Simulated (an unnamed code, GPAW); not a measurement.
# Te2Mo (model structure) sheet: optical absorption, part 2 of 2

A sheet has no bulk dielectric constant, so the results for Te2Mo (model structure) are given per area. The cell was made here by substitution or stacking, whether or not such a phase is known. The cell is first relaxed with the unnamed code.

GPAW 26.7.0; DFT, PBE, plane-wave PAW (GPAW data sets), scalar-relativistic, RPA, optical limit.

So far: The structure; Relaxation.

**3. Ground state**

First the ground state: is it a metal or has it a gap?

This step: DFT, PBE, plane-wave PAW (GPAW data sets), scalar-relativistic, ground state (GPAW 26.7.0).

The cell differs from the one that the last finished run ended in (c 30.959 → 19.308 Å).

File gs.py:

```python
from ase import Atoms
from ase.dft.bandgap import bandgap
from gpaw import GPAW, PW, FermiDirac

atoms = Atoms(['Te', 'Te', 'Mo'],
              cell=[[3.554848170529, -0.000000002814, 0.000000000000],
                    [-1.777424082827, 3.078588823682, 0.000000000000],
                    [0.000000000000, 0.000000000000, 19.307631060000]],
              scaled_positions=[[0.333333333333, 0.666666666667, 0.593638930200],
                                [0.333333333333, 0.666666666667, 0.406361069800],
                                [0.000000000000, 0.000000000000, 0.500000000000]],
              pbc=[True, True, False])
atoms.calc = GPAW(mode=PW(500), xc='PBE', kpts={'size': (7, 7, 1), 'gamma': True},
                  occupations=FermiDirac(0.05), maxiter=150, txt='gs.txt')
print('energy (eV)', atoms.get_potential_energy())
print('Fermi level (eV)', atoms.calc.get_fermi_level())
print('valence electrons', atoms.calc.get_number_of_electrons())
print('gap (eV)', bandgap(atoms.calc, output=None)[0])
print('direct gap (eV)', bandgap(atoms.calc, direct=True, output=None)[0])
atoms.calc.write('gs.gpw')
```

On the command line:

```console
OMP_NUM_THREADS=1 python gs.py
```

Numbers of over 12 decimals in the logs are rounded to 6 here.

Log:

```text
__  _  _
 | _ |_)|_||  |
 |__||  | ||/\| - 26.7.0

Versions:
  Python: 3.12.14
  ASE:    3.29.0
  Numpy:  2.5.5
  Scipy:  1.18.1
  Libxc:  7.0.0

Input parameters:
  mode=PW(ecut=500.0),
  kpts=MonkhorstPack(size=(7, 7, 1), gamma=True),
  maxiter=150,
  occupations=Occupations(name='fermi-dirac', width=0.05, fixmagmom=False),
  xc=XC(name='PBE')

Diagonalizing LCAO Hamiltonian
Converting LCAO to pw mode

         Te

       Mo
         Te

Atoms  # Å, Bohr magnetons
|   | symbol |        x |        y |         z |    initial magnetic moments |
| 0 |     Te | 0.000000 | 2.052393 | 11.461761 | ( 0.0000,  0.0000,  0.0000) |
| 1 |     Te | 0.000000 | 2.052393 |  7.845870 | ( 0.0000,  0.0000,  0.0000) |
| 2 |     Mo | 0.000000 | 0.000000 |  9.653816 | ( 0.0000,  0.0000,  0.0000) |

Unit cell  # Å
| periodic |         x |         y |         z |   lengths |     angles |
|      yes |  3.554848 | -0.000000 |  0.000000 |  3.554848 |  90.000000 |
|      yes | -1.777424 |  3.078589 |  0.000000 |  3.554848 |  90.000000 |
|       no |  0.000000 |  0.000000 | 19.307631 | 19.307631 | 120.000000 |

Number of symmetries: 12
Symmetry operations  # r_c * U_cc + t_c -> r_c
|    | kind |            matrix            |
|  0 |  σ   |  1, 1, 0,  0,-1, 0,  0, 0, 1 |
|  1 |  C2  |  1, 1, 0,  0,-1, 0,  0, 0,-1 |
|  2 |  E   |  1, 0, 0,  0, 1, 0,  0, 0, 1 |
|  3 |  σ   |  1, 0, 0,  0, 1, 0,  0, 0,-1 |
|  4 |  C3  |  0, 1, 0, -1,-1, 0,  0, 0, 1 |
|  5 |  S3  |  0, 1, 0, -1,-1, 0,  0, 0,-1 |
|  6 |  σ   |  0,-1, 0, -1, 0, 0,  0, 0, 1 |
|  7 |  C2  |  0,-1, 0, -1, 0, 0,  0, 0,-1 |
|  8 |  σ   | -1, 0, 0,  1, 1, 0,  0, 0, 1 |
|  9 |  C2  | -1, 0, 0,  1, 1, 0,  0, 0,-1 |
| 10 |  C3  | -1,-1, 0,  1, 0, 0,  0, 0, 1 |
| 11 |  S3  | -1,-1, 0,  1, 0, 0,  0, 0,-1 |

BZ-sampling:
  Number of BZ points: 49
  Number of IBZ points: 8

  Monkhorst-Pack size: [7, 7, 1]
  Monkhorst-Pack shift: [0, 0, 0]

K-points  # in reciprocal-cell coordinates
|   |                                coordinates |     weight |
| 0 | (  0.00000000,   0.00000000,   0.00000000) | 0.02040816 |
| 1 | (  0.14285714,   0.00000000,   0.00000000) | 0.12244898 |
| 2 | (  0.28571429,  -0.14285714,   0.00000000) | 0.12244898 |
| 3 | (  0.28571429,   0.00000000,   0.00000000) | 0.12244898 |
| 4 | (  0.42857143,  -0.14285714,   0.00000000) | 0.24489796 |
| 5 | (  0.42857143,   0.00000000,   0.00000000) | 0.12244898 |
| 6 | (  0.42857143,   0.28571429,   0.00000000) | 0.12244898 |
| 7 | (  0.42857143,   0.42857143,   0.00000000) | 0.12244898 |

Plane wave coefficients: 5415
Cutoff: 500.0 eV

Spin-components: 1 (collinear spins)
Bands:           20
Projectors:      16
Spin-degeneracy: 2
Datatype:        complex128

Parallelization:
  kpt:    1
  domain: 1
  band:   1

Density:
  Valence electrons: 26.0
  Components: 1
  Grid points: [ 20  20 100]
  Charge: 0.0  # |e|

Potential:
  Grid points: [ 20  20 100]

species:
  Te:
    name:    Tellurium
    id:
    Z:       52.0
    valence: 6
    core:    46
    charge:  0.0  # [|e|]
    compensation charges:
      type: gauss
      rc: 0.36  # [Å]
      lmax: 2
    cutoffs:
      filter: 2.09  # [Å]
      core: 3.17  # [Å]
    projectors
    | kind |    occ | energy [eV] | rcut [Å] |
    |   5s |  2.000 |     -15.089 |    1.180 |
    |   5p |  4.000 |      -5.955 |    1.196 |
    |    s |        |      12.123 |    1.180 |
    |    p |        |      21.256 |    1.196 |
    |    d |        |       0.000 |    1.238 |

    Using partial waves for Te as LCAO basis

  Mo:
    name:    Molybdenum
    id:
    Z:       42.0
    valence: 14
    core:    28
    charge:  0.0  # [|e|]
    compensation charges:
      type: gauss
      rc: 0.38  # [Å]
      lmax: 2
    cutoffs:
      filter: 2.16  # [Å]
      core: 1.42  # [Å]
    projectors
    | kind |    occ | energy [eV] | rcut [Å] |
    |   4s |  2.000 |     -64.307 |    1.238 |
    |   5s |  1.000 |      -4.084 |    1.238 |
    |   4p |  6.000 |     -38.491 |    1.296 |
    |   5p |  0.000 |      -1.044 |    1.296 |
    |   4d |  5.000 |      -3.754 |    1.296 |
    |    d |        |      23.458 |    1.296 |

    Using partial waves for Mo as LCAO basis

Reference energy: -479715.439499  # eV

eigensolver:
  PPCG
  Converge bands: occupied
  niter=2

density mixing:
  MSR1-Mixer
  Pratt-step length: 0.05
  Maximum mixing coefficient: 0.75
  Old densities: 10
  SVD Regularization: 0.005
  Good broyden scale: 1.0
  Trust region scale: 1.0
  Backstep threshold: 4.0
  History deletion threshold: 6.0
  Fourier metric: weight=20.0, sigma=0.015

occupation numbers:
  Fermi-Dirac:
    width: 0.0500  # eV

poisson solver:
  ecut: 4000.0  # eV

xc functional:
  name: PBE with 2 nearest neighbor stencil

convergence criteria:
- Maximum [total energy] change in last 3 cyles: 0.0005 eV / valence electron
- Maximum integral of absolute [dens]ity change: 0.0001 electrons / valence electron
- Maximum integral of absolute [eigenst]ate change: 4e-08 eV^2 / valence electron
maximum number of iterations: 150

SCF iterations
|iter     |      energy | eigst |  dens |
|iter:   1||  -19.276146 | +0.26 |       |
|iter:   2||  -19.067600 | -1.27 | -1.06 |
|iter:   3||  -18.594547 | -1.41 | -1.10 |
|iter:   4||  -18.523697 | -1.71 | -1.43 |
|iter:   5||  -18.519209 | -2.64 | -1.79 |
|iter:   6||  -18.516670c| -3.18 | -2.04 |
|iter:   7||  -18.516711c| -4.39 | -2.90 |
|iter:   8||  -18.516718c| -5.27 | -3.57 |
|iter:   9||  -18.516718c| -6.15 | -4.13c|
|iter:  10||  -18.516718c| -6.98 | -4.79c|
|iter:  11||  -18.516718c| -7.51c| -5.21c|

Converged in 11 steps
Energy contributions relative to reference atoms: (reference = -479715.439499)

Energy contributions:
  Kinetic:           3.912011
  Coulomb:          -8.540864
  Zero:             -0.053447
  External:          0.000000
  Xc:              -13.834418
  Entropy:          -0.000001
  Spinorbit:         0.000000
  ----------------------------
  Free energy:     -18.516719
  Extrapolated:    -18.516718

dipole moment: (-12.435167, -8.103750, -0.000545)  # |e|*Ang

Fermi level: 0.218
Eigenvalues  # (at kpt = [0.000, 0.000, 0.000])
| band index |      eig [eV] | occ [0-2] |
|          0 |       -61.054 |     2.000 |
|        ... |               |           |
|          5 |       -11.913 |     2.000 |
|          6 |        -5.219 |     2.000 |
|          7 |        -2.031 |     2.000 |
|          8 |        -1.958 |     2.000 |
|          9 |        -1.958 |     2.000 |
|         10 |        -1.189 |     2.000 |
|         11 |        -1.189 |     2.000 |
|         12 |        -0.772 |     2.000 |
|         13 |         2.712 |     0.000 |
|         14 |         2.712 |     0.000 |
|         15 |         2.982 |     0.000 |
|         16 |         2.982 |     0.000 |
|         17 |         3.842 |     0.000 |
|         18 |         4.230 |     0.000 |
|         19 |         4.947 |     0.000 |

Gap: 1.378 eV
Transition (v -> c):
  (s=0, k=6, n=12, [0.43, 0.29, 0.00]) -> (s=0, k=6, n=13, [0.43, 0.29, 0.00])
No difference between direct/indirect transitions
vacuum-level: 4.564  # V

--- standard output ---
energy (eV) -18.516718
Fermi level (eV) 0.218170
valence electrons 26.0
gap (eV) 1.377749
direct gap (eV) 1.377749
```

Numbers from this step:

* energy: -18.52 eV
* Fermi energy: 0.2182 eV
* gap on the k-mesh: 1.378 eV
* direct gap on the mesh: 1.378 eV
* electrons: 26

There is a gap, 1.38 eV on this mesh (points off the mesh can give less), so no carriers' term is needed.

**4. Bands for the response**

At the fixed density, many empty bands are solved on the mesh of the response, since the spectrum sums over them.

This step: DFT, PBE, plane-wave PAW (GPAW data sets), scalar-relativistic, bands at fixed density (GPAW 26.7.0).

File nscf.py:

```python
from ase.dft.bandgap import bandgap
from gpaw import GPAW, FermiDirac

calc = GPAW('gs.gpw').fixed_density(kpts={'size': (18, 18, 1), 'gamma': True}, nbands=55, convergence={'bands': 49},
                                    occupations=FermiDirac(0.001), txt='nscf.txt')
print('gap (eV)', bandgap(calc, output=None)[0])
print('direct gap (eV)', bandgap(calc, direct=True, output=None)[0])
print('top band over the Fermi level (eV)', min(calc.get_eigenvalues(kpt=k)[48] for k in range(len(calc.get_ibz_k_points()))) - calc.get_fermi_level())
calc.write('full.gpw', mode='all')
```

On the command line:

```console
OMP_NUM_THREADS=1 python nscf.py
```

Log:

```text
Diagonalizing LCAO Hamiltonian
Converting LCAO to pw mode
convergence criteria:
- Maximum integral of absolute [eigenst]ate change: 4e-08 eV^2 / valence electron
maximum number of iterations: 150

SCF iterations
|iter     |      energy | eigst |  dens |
|iter:   1||             | +3.51 |       |
|iter:   2||             | +2.15 |       |
|iter:   3||             | +1.25 |       |
|iter:   4||             | +0.25 |       |
|iter:   5||             | -0.59 |       |
|iter:   6||             | -1.41 |       |
|iter:   7||             | -2.14 |       |
|iter:   8||             | -2.90 |       |
|iter:   9||             | -3.57 |       |
|iter:  10||             | -4.25 |       |
|iter:  11||             | -4.87 |       |
|iter:  12||             | -5.44 |       |
|iter:  13||             | -5.95 |       |
|iter:  14||             | -6.47 |       |
|iter:  15||             | -6.96 |       |
|iter:  16||             | -7.51c|       |
SCF steps: 16
  __  _  _
 | _ |_)|_||  |
 |__||  | ||/\| - 26.7.0

Versions:
  Python: 3.12.14
  ASE:    3.29.0
  Numpy:  2.5.5
  Scipy:  1.18.1
  Libxc:  7.0.0

Input parameters:
  mode=PW(ecut=500.0),
  convergence={'bands': 49},
  gpts=array([ 20,  20, 100]),
  kpts=MonkhorstPack(size=(18, 18, 1), gamma=True),
  maxiter=150,
  nbands=55,
  occupations=Occupations(name='fermi-dirac', width=0.001, fixmagmom=False),
  parallel={},
  xc=XC(name='PBE')

--- standard output ---
gap (eV) 1.066478
direct gap (eV) 1.066478
top band over the Fermi level (eV) 16.714913
```

Numbers from this step:

```
gap on the k-mesh      : 1.066 eV
direct gap on the mesh : 1.066 eV
```

**5. Dielectric function, RPA**

Transitions between filled and empty bands, summed over the zone, give the optical response, so mesh, band count and broadening shape it.

The induced potential is part of this response.

This step: DFT, PBE, plane-wave PAW (GPAW data sets), scalar-relativistic, RPA, optical limit (GPAW 26.7.0).

File df.py:

```python
from gpaw.response.df import DielectricFunction

df = DielectricFunction('full.gpw', frequencies={'type': 'nonlinear', 'domega0': 0.03, 'omega2': 8},
                        ecut=60,
                        eta=0.2,
                        nbands=49,
                        truncation='2D',
                        txt='df.txt')
for direction in ['x', 'z']:
    df.get_polarizability(xc='RPA', direction=direction, filename=f'df_{direction}.csv')
```

On the command line:

```console
OMP_NUM_THREADS=1 python df.py
```

Log:

```text
Using integrator: PointIntegrator
NonLinearFrequencyDescriptor(from 0.000 to 80.325 eV, 520 points)
Nonperiodic BCs:  [False False  True]
Using integrator: PointIntegrator
NonLinearFrequencyDescriptor(from 0.000 to 80.325 eV, 520 points)
Nonperiodic BCs:  [False False  True]

Calculating chi0 body with:
    Ground state adapter containing:
    Number of spins: 1
    Number of kpoints: 324
    Number of irreducible kpoints: 37
    Number of completely occupied states: 13
    Number of partially occupied states: 13

    Linear response parametrization:
    q_c: [0.0, 0.0, 0.0]
    Number of frequency points: 520
    Planewave cutoff: 60.0
    Number of bands: 49
    Number of planewaves: 217
    Broadening (eta): 0.2

Integrating chi0 body.

Symmetries of q_c:
    Direct symmetries (Uq -> q): 12
    Indirect symmetries (TUq -> q): 12
In total 24 allowed symmetries.

37 groups of equivalent kpoints. 88.580247% reduction.

Integral kind: spectral function

Calculating chi0 optical extensions with:
    Ground state adapter containing:
    Number of spins: 1
    Number of kpoints: 324
    Number of irreducible kpoints: 37
    Number of completely occupied states: 13
    Number of partially occupied states: 13

    Linear response parametrization:
    Number of frequency points: 520
    Planewave cutoff: 60.0
    Number of bands: 49
    Number of planewaves: 217
    Broadening (eta): 0.2
Integrating chi0 head and wings.

Symmetries of q_c:
    Direct symmetries (Uq -> q): 12
    Indirect symmetries (TUq -> q): 12
In total 24 allowed symmetries.

37 groups of equivalent kpoints. 88.580247% reduction.

Integral kind: spectral function wings
```

Read-outs, printed or worked out from the files:

```
static polarisability along x : 9.333 Å
```

Some rows of df_x.csv (energy; Re and Im without local fields; Re and Im with them):

```text
0.000000, 9.958256, -0.000000, 9.333413, -0.000000
0.460735, 10.376608, 0.426186, 9.700901, 0.369789
0.943989, 12.041695, 1.870480, 11.158590, 1.536662
1.451455, 12.353048, 5.920679, 11.943188, 4.934925
1.984998, 7.262368, 8.196695, 7.485101, 8.307589
2.546682, 7.542951, 9.220258, 7.197802, 9.136518
3.138794, 1.893420, 11.057740, 1.576955, 11.241649
3.763875, -1.038299, 7.846213, -1.336635, 7.163859
4.424758, -0.573155, 7.090569, -0.461399, 6.173926
5.124608, -4.152206, 5.077342, -3.598553, 5.395610
5.866977, -2.116119, 2.292889, -2.137765, 2.353049
6.655862, -0.818386, 1.913963, -0.993909, 1.900099
7.495775, 0.272832, 2.155249, -0.011808, 1.829475
8.391833, -0.458320, 3.716392, -0.307410, 3.108191
9.349861, -1.765551, 2.465060, -1.538843, 2.299186
10.376517, -1.644543, 1.391524, -1.505542, 1.277208
11.479449, -1.465647, 1.021699, -1.359223, 0.959291
12.667487, -1.346778, 0.907153, -1.134629, 0.839777
13.950874, -1.169776, 0.623202, -0.959574, 0.584740
```

The absorbance of the free sheet, E ∥ x has structure finer than the step of the table below, so its rows give means over 1 eV, whole bins alone (the curve runs from 0 to 15.0 eV). Peaks (eV: height): 3.1: 18.2, 4.9: 17.2, 8.6: 15.1.

Sum at mesh points, not converged in k; values under the direct gap are tails of Lorentzian lines. The absorbance of the free sheet, E ∥ x by photon energy; means over each step:

```tsv
photon energy (eV)	absorbance of the free sheet, E ∥ x (%)
1	1.65
2	9.26
3	16.5
4	14.5
5	14.5
6	7.69
7	7.21
8	11.4
9	13.3
10	9.66
11	7.84
12	6.56
13	5.96
14	4.72
```

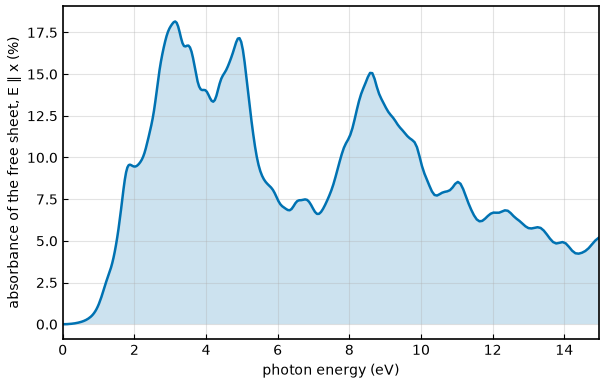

Absorbance of the free sheet, E ∥ x against photon energy.

Sum at mesh points, not converged in k; values under the direct gap are tails of Lorentzian lines. Im polarisability per area against photon energy; read off at these points:

```tsv
photon energy (eV)	E ∥ x (Å)	E ∥ z (Å)
0.0	0	0
1.0	1.87	0.00102
1.8	9.07	0.00250
2.0	8.24	0.00332
3.0	11.5	0.0115
4.0	6.43	0.0193
5.0	6.39	0.0375
6.0	2.12	0.0670
7.0	1.66	0.0711
8.0	2.49	0.105
8.6	3.27	0.103
9.0	2.64	0.0973
10.0	1.70	0.149
11.0	1.33	0.126
12.0	0.939	0.197
13.0	0.741	0.220
14.0	0.577	0.268
```

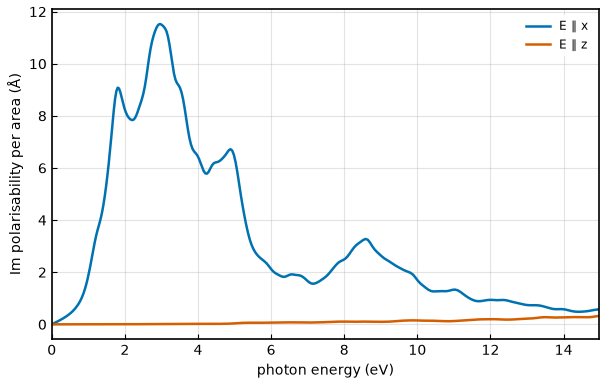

Im polarisability per area against photon energy.

**6. Results**

* static polarisability along x: 9.33 Å

In words: At this level (PBE, RPA) the Te2Mo sheet has a static in-plane polarisability of 9.33 Å and absorbs 10.1 % of green light at normal incidence. On the mesh the gap is 1.07 eV and the least direct gap 1.07 eV. Excitons and phonon-assisted transitions are missing; PBE gaps are as a rule too small, which pulls the onset down and the polarisability up. Spin-orbit coupling is left out although heavy atoms are present. GPAW gives the polarisability directly, with the Coulomb interaction cut off across the sheet. In this version of GPAW the matrix elements of the optical limit are incomplete, which can lower ε − 1 by up to a tenth where first-row anions or d states rule, and shift it by more in d metals. The sum runs over mesh points 0.11 Å⁻¹ apart with no interpolation, so peaks are partly noise of the mesh; over so small a direct gap single mesh points weigh heavily, so ε∞, n and their changes from run to run can be far off. Besides steps told in other documents, this task had 1 run with a known fault of program or setting; those not told in a step above aren't shown.

[Machine, clock and banner lines and Python warnings are left out of the logs.]

[Logs are printed without paths, hosts, clocks, repeated set-up lines and the standing remarks that a program may print on its own settings, such as how far it seeks lower states.]

[Hosts, paths, dates, database ids (printed as entryN), source tags and the programs' standing remarks are cut or masked in the printed files.]
